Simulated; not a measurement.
# NMR shift of metallic TiGe2 from a Zeeman field

Wanted: spin susceptibility and spin part of the Knight shift of TiGe2, from the response to a Zeeman field.

Program: an electronic-structure code. Level of theory: DFT, PBE, plane-wave PAW, default files (PAW set soft_2), collinear spin, scalar-relativistic. Results are calculated unless marked as measured.

The database entry behind the starting cell is an old determination (1944), so it need not match the best structure at ambient conditions.

## Step 1: Set-up

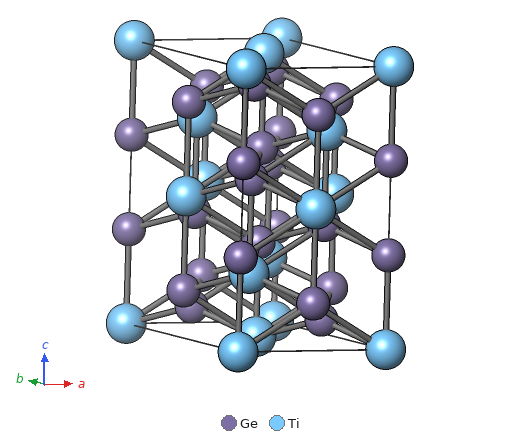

The starting structure, seen slightly off an axis (germanium purple, titanium blue). This picture shows the conventional cell, with its axes. Some periodic images of atoms are drawn too.

The cell is an entry of the Crystallography Open Database; it need not be the form that is stable at ambient conditions.

## Step 2: The crystal in a Zeeman field

A field acting on the spins alone polarises the electrons at the Fermi level, and through exchange the cores. The spin density that this leaves at a nucleus gives the contact field (2μ₀/3) μB ρ_s, and its ratio to B is the isotropic contact shift K; the spin-dipolar anisotropy is not included. The field, 400 T, is far above laboratory fields so that the moment stands clear of numerical noise; it splits the spins by 46 meV, against a smearing of 50 meV. The net moment comes from states near the Fermi level, so the mesh must be dense.

File input.yaml:

```yaml
crystal:
  lattice:
    - [0.0, 4.297, 4.432]
    - [2.515, 0.0, 4.432]
    - [2.515, 4.297, 0.0]
  atoms:
    - { symbol: Ge, position: [0.917, 0.917, 0.583] }
    - { symbol: Ge, position: [0.583, 0.583, 0.917] }
    - { symbol: Ge, position: [0.333, 0.333, 0.667] }
    - { symbol: Ge, position: [0.667, 0.667, 0.333] }
    - { symbol: Ti, position: [0.25, 0.25, 0.25] }
    - { symbol: Ti, position: [0.0, 0.0, 0.0] }
kpoints:
  mp_grid: { grid: [9, 9, 9] }
scf:
  lower_state_search: "off"
  occupations: { method: fermi_dirac, width: 0.05 }
  convergence: { dr2_threshold: 1.0e-10 }
hamiltonian:
  xc: pbe
output:
  efg:
    contact_densities: true
    quadrupole_moments_barn: { Ge: -0.196, Ti: 0.302 }
  forces: false
  dos: { de: 0.02 }
  write_density: true
  write_potential: true
  elf: true
  volumetric_format: npy
magnetization:
  spin_polarized: true
  magnetic_field: 400
```

Launch:

```console
$ dft run input.yaml --threads 4 --pin off --max-ram 8192MiB --backend cpu --events-out ev --progress --plain --runs-dir out
```

Numbers of over 12 decimals in the logs are rounded to 6 here.

Log:

```text
[a pick of lines, long numbers rounded; other set-up, energy and force rows are left out]
Functional definition: PBE
Basis set: ecut = 420 eV, 1905 PW (Γ)
Symmetry: 8 space group operations
k-points: 125 of 729
SCF iter   1: F=—  HF=-22183.601500 eV  |F-HF|=—  |Δ(HF+E_count)|=         —  Δρ=3.52e-2 (↑3.52e-2 ↓3.44e-2)  dr2=1.03e1  dr2_m=3.15e-4  M=0.048 μB ∫|m|=0.048 μB  β_m=1.00  ethr=3.10e-3  ⟨swp⟩=6.0  Hψ=40819  notcnv=0  defer=9
preconditioner: auto → Kerker (q_TF=auto, 2.648 Å⁻¹)  [metal: Δε(μ)=0.001 eV  Ē_g=17.140 eV  σ=0.050 eV  W_gap=0.00  n_scr=34 (ndim 8)  ℏωp=30.4 eV  f_vac=0.000  D(μ)=2.10/eV (n_scr^D=12)]
SCF iter   2: F=—  HF=-22182.312623 eV  |F-HF|=—  |Δ(HF+E_count)|=    1.29e0  Δρ=1.71e-2 (↑1.71e-2 ↓1.70e-2)  dr2=2.33e0  dr2_m=6.69e-6  M=0.056 μB ∫|m|=0.056 μB  β_m=1.00  ethr=3.10e-3  ⟨swp⟩=2.8  Hψ=19874  notcnv=0  defer=400
SCF iter   3: F=—  HF=-22177.954401 eV  |F-HF|=—  |Δ(HF+E_count)|=    4.36e0  Δρ=5.55e-2 (↑5.55e-2 ↓4.42e-2)  dr2=1.18e0  dr2_m=2.09e0  M=4.844 μB ∫|m|=4.844 μB  ethr=2.91e-3  ⟨swp⟩=2.1  Hψ=14366  notcnv=0  defer=400
SCF iter   4: F=—  HF=-22181.117540 eV  |F-HF|=—  |Δ(HF+E_count)|=         —  Δρ=3.60e-2 (↑3.60e-2 ↓3.22e-2)  dr2=6.19e-1  dr2_m=9.33e-1  M=1.158 μB ∫|m|=1.366 μB  β_m=0.30  ethr=1.48e-3  ⟨swp⟩=2.4  Hψ=15992  notcnv=0  defer=232
SCF iter   5: F=—  HF=-22181.348483 eV  |F-HF|=—  |Δ(HF+E_count)|=   2.31e-1  Δρ=2.89e-2 (↑2.89e-2 ↓2.56e-2)  dr2=3.93e-1  dr2_m=5.94e-1  M=0.898 μB ∫|m|=1.107 μB  β_m=0.30  ethr=7.73e-4  ⟨swp⟩=2.0  Hψ=13689  notcnv=0  defer=234
SCF iter   6: F=—  HF=-22181.408619 eV  |F-HF|=—  |Δ(HF+E_count)|=   6.01e-2  Δρ=2.09e-2 (↑1.99e-2 ↓2.09e-2)  dr2=5.23e-3  dr2_m=3.63e-1  M=0.725 μB ∫|m|=0.917 μB  β_m=0.30  ethr=4.91e-4  ⟨swp⟩=2.4  Hψ=23222  notcnv=0  defer=234
SCF iter   7: F=—  HF=-22181.516750 eV  |F-HF|=—  |Δ(HF+E_count)|=   1.08e-1  Δρ=1.64e-2 (↑1.64e-2 ↓1.62e-2)  dr2=3.49e-3  dr2_m=2.32e-1  M=0.585 μB ∫|m|=0.761 μB  β_m=0.30  ethr=6.54e-6  ⟨swp⟩=2.0  Hψ=23646  notcnv=0  defer=310
SCF iter   8: F=—  HF=-22181.584084 eV  |F-HF|=—  |Δ(HF+E_count)|=   6.73e-2  Δρ=1.33e-2 (↑1.33e-2 ↓1.27e-2)  dr2=1.64e-3  dr2_m=1.49e-1  M=0.475 μB ∫|m|=0.635 μB  β_m=0.30  ethr=4.36e-6  ⟨swp⟩=2.0  Hψ=23385  notcnv=0  defer=310
SCF iter   9: F=—  HF=-22181.626689 eV  |F-HF|=—  |Δ(HF+E_count)|=   4.26e-2  Δρ=1.04e-2 (↑1.04e-2 ↓1.04e-2)  dr2=2.25e-4  dr2_m=9.48e-2  M=0.391 μB ∫|m|=0.533 μB  β_m=0.30  ethr=2.05e-6  ⟨swp⟩=2.0  Hψ=14840  notcnv=0  defer=310
SCF iter  10: F=—  HF=-22181.653370 eV  |F-HF|=—  |Δ(HF+E_count)|=   2.67e-2  Δρ=8.35e-3 (↑8.34e-3 ↓8.35e-3)  dr2=1.88e-4  dr2_m=6.10e-2  M=0.325 μB ∫|m|=0.449 μB  β_m=0.53  ethr=2.81e-7  ⟨swp⟩=2.0  Hψ=21904  notcnv=0  defer=310
SCF iter  11: F=—  HF=-22181.699472 eV  |F-HF|=—  |Δ(HF+E_count)|=   4.61e-2  Δρ=1.74e-3 (↑1.74e-3 ↓1.63e-3)  dr2=4.04e-5  dr2_m=2.48e-3  M=0.117 μB ∫|m|=0.154 μB  β_m=0.82  ethr=2.35e-7  ⟨swp⟩=3.0  Hψ=26455  notcnv=0  defer=314
SCF iter  12: F=—  HF=-22181.701790 eV  |F-HF|=—  |Δ(HF+E_count)|=   2.32e-3  Δρ=2.67e-4 (↑1.96e-4 ↓2.67e-4)  dr2=3.07e-5  dr2_m=4.32e-5  M=0.071 μB ∫|m|=0.073 μB  β_m=0.91  ethr=5.05e-8  ⟨swp⟩=3.0  Hψ=25383  notcnv=0  defer=301
SCF iter  13: F=—  HF=-22181.701695 eV  |F-HF|=—  |Δ(HF+E_count)|=         —  Δρ=6.09e-4 (↑4.23e-4 ↓6.09e-4)  dr2=7.28e-5  dr2_m=2.29e-4  M=0.051 μB ∫|m|=0.051 μB  β_m=0.91  ethr=3.84e-8  ⟨swp⟩=7.1  Hψ=35411  notcnv=0  defer=155
SCF iter  14: F=—  HF=-22181.701866 eV  |F-HF|=—  |Δ(HF+E_count)|=   1.71e-4  Δρ=3.43e-4 (↑3.43e-4 ↓1.07e-4)  dr2=1.21e-4  dr2_m=3.67e-5  M=0.061 μB ∫|m|=0.061 μB  β_m=0.96  ethr=3.84e-8  ⟨swp⟩=2.0  Hψ=24138  notcnv=0  defer=170
SCF iter  15: F=—  HF=-22181.701901 eV  |F-HF|=—  |Δ(HF+E_count)|=   3.51e-5  Δρ=2.59e-4 (↑1.05e-4 ↓2.59e-4)  dr2=1.62e-4  dr2_m=7.36e-6  M=0.065 μB ∫|m|=0.065 μB  β_m=0.81  ethr=3.84e-8  ⟨swp⟩=2.0  Hψ=21734  notcnv=0  defer=170
[...]
SCF iter  20: F=-22181.701871 eV  HF=-22181.701871 eV  |F-HF|=3.64e-12  |Δ(HF+E_count)|=  3.27e-11  Δρ=2.59e-8 (↑2.17e-8 ↓2.59e-8)  dr2=5.02e-13  dr2_m=3.90e-13  M=0.068 μB ∫|m|=0.068 μB  ethr=1.00e-12  ⟨swp⟩=1.0  Hψ=24685  notcnv=0
SCF converged after 20 iterations
Magnetization: 0.0675 μB (40.0338 up, 39.9662 down)
Absolute magnetization: 0.0676 μB (∫|ρ↑−ρ↓|, with the PAW one-centre terms)
Per-site moments (μB) at R_I (Å): [(0.0018464, 1.070803), (0.0018464, 1.070803), (0.0018464, 1.070803), (0.0018464, 1.070803), (0.019788, 1.070803), (0.019788, 1.070803)]
Free energy (F): -22181.701871 eV
Fermi energy:    13.811817 eV
--- PAW observables at the nuclei: V_zz in 10²¹ V/m², potentials from the cell's mean, atoms counted from 1 ---
  atom   1  Ge V_zz =   -11.866116   η = 0.1879   by run symmetry: allowed   C_q = +56.2366 MHz
            electrostatic potential = -4327.215425 V   contact ρ = 210260.185259 e/Å³   contact ρ_s (e/Å³): all electrons +0.010697, valence +0.010575
  atom   2  Ge V_zz =   -11.866116   η = 0.1879   by run symmetry: allowed   C_q = +56.2366 MHz
            electrostatic potential = -4327.215425 V   contact ρ = 210260.185259 e/Å³   contact ρ_s (e/Å³): all electrons +0.010697, valence +0.010575
  atom   3  Ge V_zz =   -11.866116   η = 0.1879   by run symmetry: allowed   C_q = +56.2366 MHz
            electrostatic potential = -4327.215425 V   contact ρ = 210260.185259 e/Å³   contact ρ_s (e/Å³): all electrons +0.010697, valence +0.010575
  atom   4  Ge V_zz =   -11.866116   η = 0.1879   by run symmetry: allowed   C_q = +56.2366 MHz
            electrostatic potential = -4327.215425 V   contact ρ = 210260.185259 e/Å³   contact ρ_s (e/Å³): all electrons +0.010697, valence +0.010575
  atom   5  Ti V_zz =    -3.271855   η = 0.7534   by run symmetry: allowed   C_q = -23.8922 MHz
            electrostatic potential = -2532.499194 V   contact ρ = 56780.510982 e/Å³   contact ρ_s (e/Å³): all electrons -0.015356, valence +0.022210
  atom   6  Ti V_zz =    -3.271855   η = 0.7534   by run symmetry: allowed   C_q = -23.8922 MHz
            electrostatic potential = -2532.499194 V   contact ρ = 56780.510982 e/Å³   contact ρ_s (e/Å³): all electrons -0.015356, valence +0.022210
--- Band table (eV; the first three rows and the last of 250) ---
  k-point 0 ↑: bands = ["-42.9252", "-42.9093", "-19.2976", "-19.2229", "-19.2210", "-19.2197", "-19.2098", "-19.1496", "-10.6886", "-10.6690", "-10.6208", "-10.6115", "-10.5909", "-10.5812", "-10.5701", "-10.5672", "-10.5641", "-10.5461", "-10.5357", "-10.5191", "-10.5173", "-10.5143", "-10.5055", "-10.4987", "-10.4897", "-10.4740", "-10.4681", "-10.4282", "0.9822", "6.4079", "6.5506", "8.7724", "8.8514", "9.3913", "10.2509", "11.5134", "11.6542", "11.9970", "12.0009", "12.1915", "12.8463", "15.4466", "16.0463", "16.2158", "16.4076", "16.8392", "16.9302", "16.9645"]
  k-point 1 ↑: bands = ["-42.9249", "-42.9097", "-19.2964", "-19.2318", "-19.2223", "-19.2125", "-19.2079", "-19.1509", "-10.6893", "-10.6719", "-10.6202", "-10.6050", "-10.5986", "-10.5832", "-10.5736", "-10.5659", "-10.5590", "-10.5458", "-10.5368", "-10.5179", "-10.5165", "-10.5115", "-10.5076", "-10.4989", "-10.4877", "-10.4708", "-10.4690", "-10.4303", "1.0995", "6.0923", "6.5666", "7.9896", "9.3099", "9.7920", "10.2642", "11.3549", "11.5944", "11.7322", "12.2733", "12.6802", "12.8340", "15.3450", "16.0433", "16.1618", "16.4002", "16.4854", "16.7063", "16.8778"]
  k-point 2 ↑: bands = ["-42.9238", "-42.9107", "-19.2934", "-19.2421", "-19.2243", "-19.2102", "-19.2009", "-19.1541", "-10.6902", "-10.6754", "-10.6274", "-10.6069", "-10.5939", "-10.5933", "-10.5671", "-10.5669", "-10.5565", "-10.5438", "-10.5330", "-10.5161", "-10.5147", "-10.5104", "-10.5079", "-10.4981", "-10.4838", "-10.4741", "-10.4621", "-10.4358", "1.4437", "5.6273", "6.0755", "7.5508", "9.3025", "9.8949", "10.6046", "11.0405", "11.8832", "12.2604", "12.5706", "12.6793", "13.3559", "15.0507", "15.9110", "15.9827", "16.1803", "16.2965", "16.6527", "16.9312"]
  k-point 124 ↓: bands = ["-42.8517", "-42.8513", "-19.1985", "-19.1944", "-19.1640", "-19.1610", "-19.1061", "-19.1049", "-10.6366", "-10.6333", "-10.5711", "-10.5688", "-10.5572", "-10.5497", "-10.5284", "-10.5239", "-10.5142", "-10.5135", "-10.4730", "-10.4729", "-10.4647", "-10.4634", "-10.4468", "-10.4464", "-10.4331", "-10.4316", "-10.3993", "-10.3992", "2.8405", "2.8639", "6.9797", "7.6116", "9.2975", "10.1265", "11.0954", "11.6172", "11.9009", "12.1828", "12.6992", "12.8333", "14.7947", "14.8440", "16.1472", "16.2028", "16.2756", "16.5037", "16.7516", "16.8091"]
```

Elapsed: 46 s, on 4 threads of Arm Neoverse V1, shared host; peak memory 1 GiB.

The moment is 0.0675 μB a cell, a spin susceptibility of 15.7 × 10⁻⁶ emu per mole of atoms. With 7.769 T for 1 e/Å³:

```csv
site,nucleus,contact shift (ppm),from valence states,rest (mostly cores)
Ge,73Ge,208,205,2.4
Ti,47Ti,-298,431,-730
```

The split depends on the files: semicore shells that they treat as valence count in the first part.

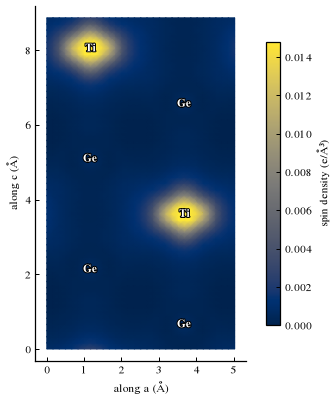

Spin density in the ac plane of the conventional cell at fractional y = 0.000, with atoms of Ge and Ti within 0.2 Å of it. The map starts off the cell's origin, so that atoms lie inside it.

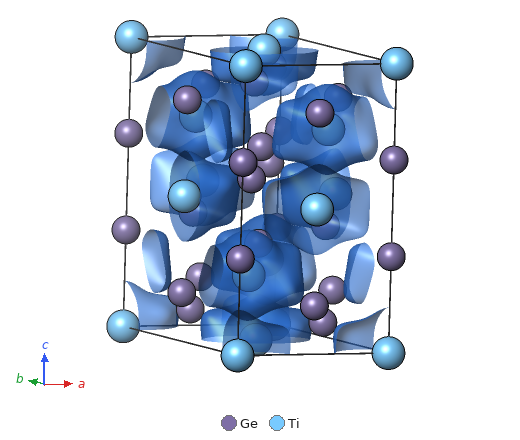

Surface of spin density = 6.2e-4 e/Å³, which holds about 70 % of the integral of its size.

## Step 3: Is the response linear?

The shift is a ratio that holds only while the moment grows in step with the field, so the field is doubled.

Changes to input.yaml since step 2:

```diff
@@ -25,9 +25,4 @@
   forces: false
-  dos: { de: 0.02 }
-  write_density: true
-  write_potential: true
-  elf: true
-  volumetric_format: npy
 magnetization:
   spin_polarized: true
-  magnetic_field: 400
+  magnetic_field: 800
```

Log:

```text
[a pick of lines, long numbers rounded; other set-up, energy and force rows are left out]
[...]
Basis set: ecut = 420 eV, 1905 PW (Γ)
[... 1 set-up line as in the run before ...]
k-points: 125 of 729
[...]
SCF converged after 18 iterations
Magnetization: 0.1341 μB (40.0670 up, 39.9330 down)
Absolute magnetization: 0.1342 μB (∫|ρ↑−ρ↓|, with the PAW one-centre terms)
Per-site moments (μB) at R_I (Å): [(0.00365103, 1.070803), (0.00365103, 1.070803), (0.00365103, 1.070803), (0.00365103, 1.070803), (0.039356, 1.070803), (0.039356, 1.070803)]
Free energy (F): -22181.704206 eV
Fermi energy:    13.815162 eV
[...]
atom   1  Ge V_zz =   -11.864176   η = 0.1870   by run symmetry: allowed   C_q = +56.2274 MHz
[...]
atom   2  Ge V_zz =   -11.864176   η = 0.1870   by run symmetry: allowed   C_q = +56.2274 MHz
[...]
atom   3  Ge V_zz =   -11.864176   η = 0.1870   by run symmetry: allowed   C_q = +56.2274 MHz
[...]
atom   4  Ge V_zz =   -11.864176   η = 0.1870   by run symmetry: allowed   C_q = +56.2274 MHz
[...]
atom   5  Ti V_zz =    -3.271518   η = 0.7552   by run symmetry: allowed   C_q = -23.8897 MHz
[...]
atom   6  Ti V_zz =    -3.271518   η = 0.7552   by run symmetry: allowed   C_q = -23.8897 MHz
[...]
```

Elapsed: 37 s, on 4 threads; peak memory 1 GiB; 2.4 min of CPU time.

The moment goes from 0.0675 to 0.134 μB, a factor of 1.99, and the shift of Ge from 208 to 185 ppm. The response is not linear at these fields: Ge moves by -23 ppm, so the values depend on the field used.

## Step 4: Other settings

Each row names what differs in the settings from the first run, the PAW files staying the same unless named (PBE, default files (PAW set soft_2), mesh 9×9×9, fermi dirac smearing of 0.05 eV, cutoff 420 eV, 400 T). Shifts in ppm; times on 4 threads of Arm Neoverse V1, shared host.

```csv
run,time,χ_s (10⁻⁶ emu/mol),Ge,Ti
first run,46 s,15.7,208,-298
"JTH files, cutoff 1230 eV",2.8 min,15.7,219,-303
fermi dirac 0.1 eV,45 s,16.2,113,-322
mesh 5×5×5,10 s,29.4,-50,-553
```

## Step 5: Outcome

| Property | Result |
| --- | --- |
| 73Ge contact shift | 208 ppm |
| 47Ti contact shift | -298 ppm |
| spin susceptibility | 15.7 × 10⁻⁶ emu per mole of atoms |

In words: The spin part of the Knight shift is 208 ppm on Ge and -298 ppm on Ti in the first run. For its size, with shifts under 60 ppm counted as 60, Ge moves most with the settings. Widening the smearing to 0.1 eV changes the shift of Ge by -95 ppm. No row of the table has a finer mesh on this cell, so the value may still hold a sampling error; the coarser mesh 5×5×5 differs by -258 ppm on Ge. Other files change the shift of Ge by +11 ppm (JTH files, with their own cutoff). Over the rows of this table on the first cell the shift spans -50 to 219 ppm on Ge and -553 to -298 ppm on Ti. On Ge the runs differ even in sign. On Ti the cores give a negative part that outweighs the valence part, as is usual where d states carry the induced moment. 1 further run of this session (failed, refused or on trial settings) is not shown. The orbital shift is left out; on d- and f-block metals such as Ti it can be large.

[Logs are printed without paths, hosts, clocks, repeated set-up lines and the standing remarks that a program may print on its own settings, such as how far it seeks lower states.]

[Hosts, paths, dates, database ids (printed as entryN), source tags and the programs' standing remarks are cut or masked in the printed files.]
